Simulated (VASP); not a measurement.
# The band structure of CuI

Marshite (CuI) in the cubic space group F4̄3m; a = 6.063 Å. These bands were computed with LDA in VASP (a plane-wave cutoff of 440 eV and 6 × 6 × 6 k-points). Dots are the computed points. Zero is the top of the valence band.

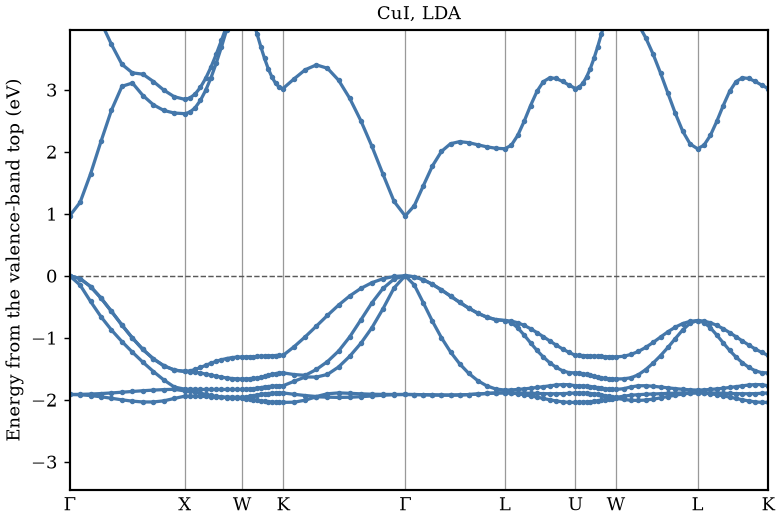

Both band edges lie at Γ on this path. The smallest gap on the path, 0.96 eV, is a vertical one to within 0.01 eV. The uppermost set of filled bands, five in number, spans 2.0 eV on these lines. Gaps from LDA tend to fall short of measured ones, often by a third or more. The run leaves out spin–orbit coupling, which for I splits and shifts bands noticeably.

The run (VASP, SCF and bands, LDA, CuI, 2 atoms, k-mesh 6×6×6, cutoff 440 eV) took 9.8 s on 4 MPI ranks of Intel Xeon 6975P-C (Granite Rapids), shared host.
